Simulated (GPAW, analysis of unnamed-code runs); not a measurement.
# Be2C (Fm-3m), nudged elastic band: V_Be hop (2.2 Å) (q = 0) (GPAW), part 2 of 3

Aim: the barrier of one jump in Be2C (Fm-3m) at charge 0: V_Be hop (2.2 Å). The model is a cell of 48 host atoms with 1 Be taken out; Be is the atom that moves.

GPAW 26.7.0; GPAW plane-wave PAW DFT, PBE; nudged elastic band between two relaxed defect structures.

So far: The structure; Relaxation of the start point, charge 0.

### 3. Relaxation of the end point, charge 0

Level of this step: GPAW plane-wave PAW DFT, PBE; relaxation of all atoms of a defect supercell (GPAW).

The end point is relaxed in the same cell and settings, so that the two energies compare. Atoms more than 3.2 Å from the middle of the hop start where the first relaxation left them, the nearer ones on or close to their ideal places, with small random displacements.

run.py reads:

```python
import numpy as np
from ase.io import read, write
from ase.parallel import parprint, world
from gpaw import GPAW, PW
from ase.optimize import BFGS

atoms = read('POSCAR')
calc = GPAW(mode=PW(520),
            xc='PBE',
            kpts={'size': (1, 1, 1), 'gamma': True},
            occupations={'name': 'fermi-dirac', 'width': 0.001},
            nbands=71,
            convergence={'density': 1e-05, 'forces': 0.001},
            maxiter=150,
            symmetry='off',
            txt='gpaw.txt')
atoms.calc = calc
opt = BFGS(atoms, trajectory='relax.traj', logfile='-')
done = opt.run(fmax=0.02, steps=80)
parprint('Converged:', done)
energy = atoms.get_potential_energy()
forces = atoms.get_forces()
parprint(f'Energy: {energy:.6f} eV, largest force {np.linalg.norm(forces, axis=1).max():.4f} eV/A')
calc.write('gs.gpw')
write('final.xyz', atoms)
for s in range(calc.get_number_of_spins()):
    parprint('Levels (eV), spin', s, calc.get_eigenvalues(kpt=0, spin=s)[-16:].round(3))
```

POSCAR reads:

```
Be C 
 1.0000000000000000
    -4.3478587242485922    4.3478587242485887    4.3478587242485762
     4.3478587242485851   -4.3478587242486029    4.3478587242485762
     4.3478587242485940    4.3478587242486135   -4.3478587242485762
 Be  C  
  31  16
Direct
  0.0058242698113114  0.0062243300611456  0.2553249476845784
  0.0030844884959089  0.2566900026390351  0.0001874410531509
  0.0014690506737356  0.5001380038413739  0.7506265998865445
  0.0015881973477309  0.7510592970575165  0.5007439015396095
[... 3 atom lines left out ...]
  0.5001970485148624  0.0009036660505102  0.7492893167588633
[... 2 atom lines left out ...]
  0.5015938560271285  0.7505983722400250  0.0009169598668779
[... 5 atom lines left out ...]
  0.0012435138264858  0.2497392978435112  0.5001270689071589
  0.0015022473945976  0.5012279246508202  0.2511482357335698
[... 4 atom lines left out ...]
  0.2508049643687417  0.5011230522514087  0.4997100423431249
[... 2 atom lines left out ...]
  0.5004606357382916  0.5015778090934663  0.7507681669962489
  0.5011922452187630  0.7502217548033489  0.5013026546771856
[... 6 atom lines left out ...]
 -0.0011059082425196  0.4992089501341877  0.4984202837977034
[... 2 atom lines left out ...]
  0.2499050629379495  0.2512962586799221  0.5000101613045118
[... 5 atom lines left out ...]
  0.5012088425366974  0.7510732505703444  0.7515312352317145
[... 3 atom lines left out ...]
  0.7470943125482854  0.7459023842586049  0.4985171840800111
```

On the command line:

```console
> OMP_NUM_THREADS=1 mpirun -n 8 gpaw python run.py > stdout
```

Output:

```text
[shortened: banners, details of potentials and solvers, and blank lines are left out]
Input parameters:
  mode=PW(ecut=520.0),
  convergence={'density': 1e-05, 'forces': 0.001},
  kpts=MonkhorstPack(size=(1, 1, 1), gamma=True),
  maxiter=150,
  nbands=71,
  occupations=Occupations(name='fermi-dirac', width=0.001),
  symmetry=Symmetry(point_group=False, time_reversal=False),
  xc=XC(name='PBE')
Atoms  # Å, Bohr magnetons
|    | symbol |         x |         y |         z |    initial magnetic moments |
|  0 |     Be |  1.111856 |  1.108377 | -1.057731 | ( 0.0000,  0.0000,  0.0000) |
|  1 |     Be |  1.103456 | -1.101826 |  1.128648 | ( 0.0000,  0.0000,  0.0000) |
|  2 |     Be |  5.431761 |  1.095476 | -1.082702 | ( 0.0000,  0.0000,  0.0000) |
|  3 |     Be |  5.435758 | -1.081431 |  1.095241 | ( 0.0000,  0.0000,  0.0000) |
|  4 |     Be | -1.084376 |  1.075117 |  1.093026 | ( 0.0000,  0.0000,  0.0000) |
|  5 |     Be |  3.236167 |  3.232214 | -1.073028 | ( 0.0000,  0.0000,  0.0000) |
|  6 |     Be |  3.236143 | -1.079619 |  3.264899 | ( 0.0000,  0.0000,  0.0000) |
|  7 |     Be |  1.086947 |  5.428661 | -1.079089 | ( 0.0000,  0.0000,  0.0000) |
[...]
Unit cell  # Å
| periodic |         x |         y |         z |  lengths |     angles |
|      yes | -4.347859 |  4.347859 |  4.347859 | 7.530712 | 109.471221 |
|      yes |  4.347859 | -4.347859 |  4.347859 | 7.530712 | 109.471221 |
|      yes |  4.347859 |  4.347859 | -4.347859 | 7.530712 | 109.471221 |
Number of symmetries: 1
|   | kind |            matrix            |
| 0 |  E   |  1, 0, 0,  0, 1, 0,  0, 0, 1 |
BZ-sampling:
  Number of BZ points: 1
  Number of IBZ points: 1
  Monkhorst-Pack size: [1, 1, 1]
  Monkhorst-Pack shift: [0, 0, 0]
K-points  # in reciprocal-cell coordinates
|   |                                coordinates |     weight |
| 0 | (  0.00000000,   0.00000000,   0.00000000) | 1.00000000 |
Plane wave coefficients: 4391
Cutoff: 520.0 eV
Spin-components: 1 (collinear spins)
Bands:           71
Projectors:      173
Spin-degeneracy: 2
Datatype:        float64
Density:
  Valence electrons: 126.0
  Components: 1
  Grid points: [40 40 40]
  Charge: 0.0  # |e|
Potential:
  Grid points: [40 40 40]
species:
  Be:
    valence: 2
    | kind |    occ | energy [eV] | rcut [Å] |
    |   2s |  2.000 |      -5.610 |    0.794 |
    |   2p |  0.000 |      -2.018 |    0.794 |
    |    s |        |      21.602 |    0.794 |
    Using partial waves for Be as LCAO basis
  C:
    valence: 4
    | kind |    occ | energy [eV] | rcut [Å] |
    |   2s |  2.000 |     -13.751 |    0.635 |
    |   2p |  2.000 |      -5.284 |    0.635 |
    |    s |        |      13.461 |    0.635 |
    |    p |        |      21.927 |    0.635 |
    |    d |        |       0.000 |    0.635 |
    Using partial waves for C as LCAO basis
Reference energy: -28785.784030  # eV
eigensolver:
  Converge bands: occupied
  niter=2
density mixing:
  MSR1-Mixer
  Pratt-step length: 0.05
  Old densities: 10
  SVD Regularization: 0.005
  Good broyden scale: 1.0
  Trust region scale: 1.0
  Backstep threshold: 4.0
  History deletion threshold: 6.0
  Fourier metric: weight=20.0, sigma=0.015
occupation numbers:
  Fermi-Dirac:
    width: 0.0010  # eV
poisson solver:
  ecut: 4160.0  # eV
xc functional:
convergence criteria:
maximum number of iterations: 150
SCF iterations
|iter     | |      energy | eigst |  dens |force |
|iter:   1| | -279.088013 | +0.04 |       |      |
|iter:   2| | -276.039124 | -1.80 | -0.69 |      |
|iter:   3| | -265.657202 | -0.59 | -0.74 |      |
|iter:   4| | -265.717244 | -1.99 | -1.35 |      |
|iter:   5| | -265.789823 | -2.26 | -1.74 |      |
|iter:   6| | -265.728613 | -2.73 | -1.89 |      |
|iter:   7| | -265.725280 | -3.81 | -2.37 |      |
|iter:   8| | -265.724724c| -4.63 | -2.55 |      |
|iter:   9| | -265.724607c| -5.28 | -2.82 |      |
|iter:  10| | -265.724593c| -5.47 | -3.00 |      |
|iter:  11| | -265.724515c| -5.99 | -3.12 |      |
|iter:  12| | -265.724513c| -6.93 | -3.60 |      |
|iter:  13| | -265.724511c| -8.03c| -3.84 |      |
|iter:  14| | -265.724511c| -7.73c| -4.52 |      |
|iter:  15| | -265.724511c| -8.13c| -4.47 |      |
|iter:  16| | -265.724511c| -8.98c| -5.24c|      |
|iter:  17| | -265.724511c| -9.52c| -5.52c|-3.67c|
Converged in 17 steps
Energy contributions relative to reference atoms: (reference = -28785.784030)
Energy contributions:
  Kinetic:         222.649414
  Coulomb:        -157.098395
  Zero:             -1.580813
  External:          0.000000
  Xc:             -329.694714
  Entropy:          -0.000005
  Spinorbit:         0.000000
  Free energy:    -265.724514
  Extrapolated:   -265.724511
dipole moment: (-8.896724, -26.265183, -26.616591)  # |e|*Ang
Fermi level: 8.571
Eigenvalues  # (at kpt = [0.000, 0.000, 0.000])
| band index |      eig [eV] | occ [0-2] |
|          0 |        -6.594 |     2.000 |
[...]
Gap: 0.018 eV
Transition (v -> c):
  (s=0, k=0, n=62, [0.00, 0.00, 0.00]) -> (s=0, k=0, n=63, [0.00, 0.00, 0.00])
No difference between direct/indirect transitions
Forces  # eV/Ang
|        x |        y |        z |
| -0.35876 | -0.31497 | -0.18146 |  # Be   0
| -0.09669 |  0.19199 | -0.35633 |  # Be   1
|  0.18570 | -0.44747 |  2.04284 |  # Be   2
|  0.13695 |  1.09355 | -0.17245 |  # Be   3
| -0.89110 | -0.00657 |  0.08914 |  # Be   4
|  0.18123 |  0.17479 |  0.11916 |  # Be   5
| -0.02969 | -0.52316 |  0.39764 |  # Be   6
|  0.18451 |  0.16787 | -1.21551 |  # Be   7
[...]
Atoms  # Å, Bohr magnetons
|    | symbol |         x |         y |         z |    initial magnetic moments |
|  0 |     Be |  1.106731 |  1.103878 | -1.060324 | ( 0.0000,  0.0000,  0.0000) |
|  1 |     Be |  1.102075 | -1.099083 |  1.123557 | ( 0.0000,  0.0000,  0.0000) |
|  2 |     Be |  5.434413 |  1.089084 | -1.053518 | ( 0.0000,  0.0000,  0.0000) |
|  3 |     Be |  5.437715 | -1.065809 |  1.092778 | ( 0.0000,  0.0000,  0.0000) |
|  4 |     Be | -1.097106 |  1.075023 |  1.094300 | ( 0.0000,  0.0000,  0.0000) |
|  5 |     Be |  3.238756 |  3.234711 | -1.071326 | ( 0.0000,  0.0000,  0.0000) |
|  6 |     Be |  3.235719 | -1.087092 |  3.270580 | ( 0.0000,  0.0000,  0.0000) |
|  7 |     Be |  1.089583 |  5.431059 | -1.096453 | ( 0.0000,  0.0000,  0.0000) |
[...]
Unit cell  # Å
| periodic |         x |         y |         z |  lengths |     angles |
|      yes | -4.347859 |  4.347859 |  4.347859 | 7.530712 | 109.471221 |
[...]
Gap: 0.166 eV
[...]
Forces  # eV/Ang
|        x |        y |        z |
[...]
SCF iterations
|iter     | |      energy | eigst |  dens |force |
[...]
Converged in 12 steps
[...]
Energy contributions relative to reference atoms: (reference = -28785.784030)
Energy contributions:
  Kinetic:         224.458574
  Coulomb:        -159.615781
  Zero:             -1.575810
  External:          0.000000
  Xc:             -330.448364
  Entropy:          -0.000000
[...]
Free energy:    -267.181381
  Extrapolated:   -267.181381
[...]
Fermi level: 8.523
[...]
| band index |      eig [eV] | occ [0-2] |
[...]
Gap: 0.197 eV
[...]
Forces  # eV/Ang
|        x |        y |        z |
[...]
SCF iterations
|iter     | |      energy | eigst |  dens |force |
[...]
Converged in 9 steps
[...]
Energy contributions relative to reference atoms: (reference = -28785.784030)
Energy contributions:
  Kinetic:         224.364620
  Coulomb:        -159.549199
  Zero:             -1.575340
  External:          0.000000
  Xc:             -330.428289
  Entropy:          -0.000000
[...]
Free energy:    -267.188209
  Extrapolated:   -267.188209
[...]
Fermi level: 8.523
[...]
| band index |      eig [eV] | occ [0-2] |
[...]
Gap: 0.197 eV
[...]
Forces  # eV/Ang
|        x |        y |        z |
[...]
SCF iterations
|iter     | |      energy | eigst |  dens |force |
[...]
Converged in 10 steps
[...]
Energy contributions relative to reference atoms: (reference = -28785.784030)
Energy contributions:
  Kinetic:         224.218014
  Coulomb:        -159.442932
  Zero:             -1.574298
  External:          0.000000
  Xc:             -330.401907
  Entropy:          -0.000000
[...]
Free energy:    -267.201122
  Extrapolated:   -267.201122
[...]
Fermi level: 8.523
[...]
| band index |      eig [eV] | occ [0-2] |
[...]
Gap: 0.194 eV
[...]
Forces  # eV/Ang
|        x |        y |        z |
[...]
SCF iterations
|iter     | |      energy | eigst |  dens |force |
[...]
Converged in 9 steps
[...]
Energy contributions relative to reference atoms: (reference = -28785.784030)
Energy contributions:
  Kinetic:         224.247609
  Coulomb:        -159.463215
  Zero:             -1.574309
  External:          0.000000
  Xc:             -330.412837
  Entropy:           0.000000
[...]
Free energy:    -267.202752
  Extrapolated:   -267.202752
[...]
Fermi level: 8.523
[...]
| band index |      eig [eV] | occ [0-2] |
[...]
Gap: 0.193 eV
[...]
Forces  # eV/Ang
|        x |        y |        z |
[...]
SCF iterations
|iter     | |      energy | eigst |  dens |force |
[...]
Converged in 9 steps
[...]
Energy contributions relative to reference atoms: (reference = -28785.784030)
Energy contributions:
  Kinetic:         224.295468
  Coulomb:        -159.495782
  Zero:             -1.574427
  External:          0.000000
  Xc:             -330.429379
  Entropy:          -0.000000
[...]
Free energy:    -267.204119
  Extrapolated:   -267.204119
[...]
Fermi level: 8.523
[...]
| band index |      eig [eV] | occ [0-2] |
[...]
Gap: 0.191 eV
[...]
Forces  # eV/Ang
|        x |        y |        z |
[...]
SCF iterations
|iter     | |      energy | eigst |  dens |force |
[...]
Converged in 9 steps
[...]
Energy contributions relative to reference atoms: (reference = -28785.784030)
Energy contributions:
  Kinetic:         224.318845
  Coulomb:        -159.510413
  Zero:             -1.574507
  External:          0.000000
  Xc:             -330.438919
  Entropy:          -0.000000
[...]
Free energy:    -267.204993
  Extrapolated:   -267.204993
[...]
Fermi level: 8.523
[...]
| band index |      eig [eV] | occ [0-2] |
[...]
Gap: 0.191 eV
[...]
Forces  # eV/Ang
|        x |        y |        z |
[...]
SCF iterations
|iter     | |      energy | eigst |  dens |force |
[...]
Converged in 9 steps
[...]
Energy contributions relative to reference atoms: (reference = -28785.784030)
Energy contributions:
  Kinetic:         224.317266
  Coulomb:        -159.506667
  Zero:             -1.574544
  External:          0.000000
  Xc:             -330.441646
  Entropy:          -0.000000
[...]
Free energy:    -267.205591
  Extrapolated:   -267.205591
[...]
Fermi level: 8.523
[...]
| band index |      eig [eV] | occ [0-2] |
[...]
Gap: 0.191 eV
[...]
Forces  # eV/Ang
|        x |        y |        z |
[...]
SCF iterations
|iter     | |      energy | eigst |  dens |force |
[...]
Converged in 8 steps
[...]
Energy contributions relative to reference atoms: (reference = -28785.784030)
Energy contributions:
  Kinetic:         224.302399
  Coulomb:        -159.494526
  Zero:             -1.574544
  External:          0.000000
  Xc:             -330.439126
  Entropy:          -0.000000
[...]
Free energy:    -267.205798
  Extrapolated:   -267.205798
[...]
Fermi level: 8.523
[...]
| band index |      eig [eV] | occ [0-2] |
[...]
Gap: 0.192 eV
[...]
Forces  # eV/Ang
|        x |        y |        z |
[...]
SCF iterations
|iter     | |      energy | eigst |  dens |force |
|iter:   1| | -267.205947c| -5.42 |       |      |
|iter:   2| | -267.205932c| -7.21 | -3.62 |      |
|iter:   3| | -267.205896c| -6.27 | -3.68 |      |
|iter:   4| | -267.205892c| -7.08 | -4.11 |      |
|iter:   5| | -267.205892c| -7.61c| -4.54 |      |
|iter:   6| | -267.205892c| -7.95c| -4.84 |      |
|iter:   7| | -267.205892c| -8.61c| -5.34c|-1.87 |
|iter:   8| | -267.205892c| -9.24c| -5.72c|-3.62c|
Converged in 8 steps
Energy contributions relative to reference atoms: (reference = -28785.784030)
Energy contributions:
  Kinetic:         224.291485
  Coulomb:        -159.485941
  Zero:             -1.574551
  External:          0.000000
  Xc:             -330.436885
  Entropy:          -0.000000
  Spinorbit:         0.000000
  Free energy:    -267.205892
  Extrapolated:   -267.205892
dipole moment: (69.040916, -51.846402, 0.822802)  # |e|*Ang
Fermi level: 8.523
Eigenvalues  # (at kpt = [0.000, 0.000, 0.000])
| band index |      eig [eV] | occ [0-2] |
|          0 |        -6.504 |     2.000 |
[...]
Gap: 0.192 eV
Transition (v -> c):
  (s=0, k=0, n=62, [0.00, 0.00, 0.00]) -> (s=0, k=0, n=63, [0.00, 0.00, 0.00])
No difference between direct/indirect transitions
Forces  # eV/Ang
|        x |        y |        z |
| -0.00169 | -0.00498 | -0.00262 |  # Be   0
| -0.00140 | -0.00021 | -0.00535 |  # Be   1
|  0.00277 |  0.00187 |  0.00127 |  # Be   2
| -0.00005 | -0.00304 |  0.00146 |  # Be   3
|  0.00107 |  0.00275 | -0.00374 |  # Be   4
|  0.00184 |  0.00139 | -0.00067 |  # Be   5
| -0.00208 | -0.00902 |  0.00753 |  # Be   6
| -0.00126 | -0.00040 |  0.00199 |  # Be   7
```

The steps of the relaxation:

```
step  energy less that of the first step (eV)
   0                                   0.0000
   1                                  -0.5316
   2                                  -1.2398
   3                                  -1.3164
   4                                  -1.4569
   5                                  -1.4637
   6                                  -1.4766
   7                                  -1.4782
   8                                  -1.4796
   9                                  -1.4805
  10                                  -1.4811
  11                                  -1.4813
  12                                  -1.4814
```

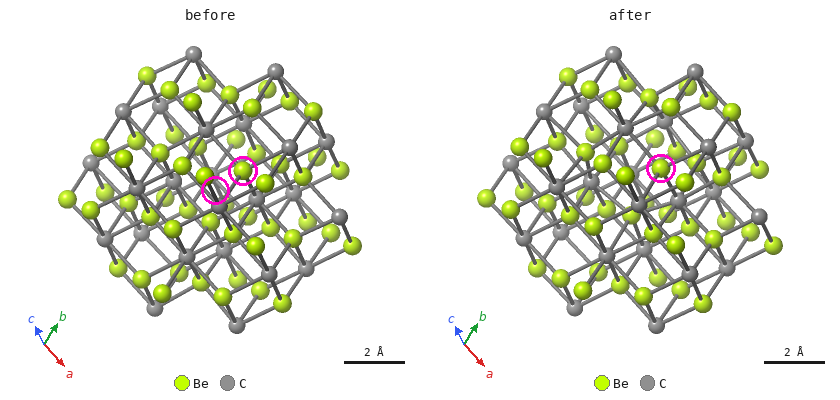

Before and after: the atoms that start within 5 Å of the centre. Be11, which moves most, is ringed if it is among them. A ring with no atom in it marks the middle of the ideal hop.

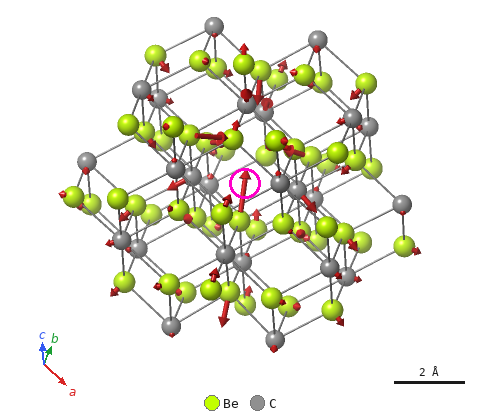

Displacements in the relaxation near the centre, exaggerated; the longest in the cell stands for 0.21 Å. A ring marks the middle of the ideal hop wherever no atom is near it.

The atoms that moved most (Å):

| atom | dx | dy | dz | length |
| --- | --- | --- | --- | --- |
| Be11 | 0.014 | -0.205 | 0.009 | 0.206 |
| Be23 | 0.202 | -0.009 | 0.005 | 0.202 |
| Be3 | 0.016 | -0.021 | 0.195 | 0.197 |
| Be21 | -0.127 | -0.004 | -0.007 | 0.127 |
| Be8 | 0.012 | -0.003 | -0.123 | 0.124 |
| Be5 | -0.118 | 0.002 | 0.006 | 0.118 |
| Be4 | 0.011 | 0.112 | 0.003 | 0.113 |
| C43 | -0.067 | 0.056 | 0.055 | 0.103 |

Neighbours of Be23 at the end:

```
atom  distance (Å)
 C34         1.819
 C43         1.819
 C38         1.974
 C37         2.010
Be18         2.146
Be27         2.146
Be17         2.202
Be26         2.202
```

Numbers from this step:

```
highest filled level                                                                              : 8.390 eV
lowest empty level                                                                                : 8.582 eV
r.m.s. move of the farther half of the atoms                                                      : 0.02801 Å
largest move from the ideal geometry of this structure, a common shift of the far atoms taken out : 0.2131 Å
```

The relaxation gained 1.481 eV and ended with a largest force component of 0.012 eV/Å. The end lies within 1 meV of the start.

[end of part 2 of 3]

[Logs are printed without paths, hosts, clocks, repeated set-up lines and the standing remarks that a program may print on its own settings, such as how far it seeks lower states.]

[Hosts, paths, dates, database ids (printed as entryN), source tags and the programs' standing remarks are cut or masked in the printed files.]
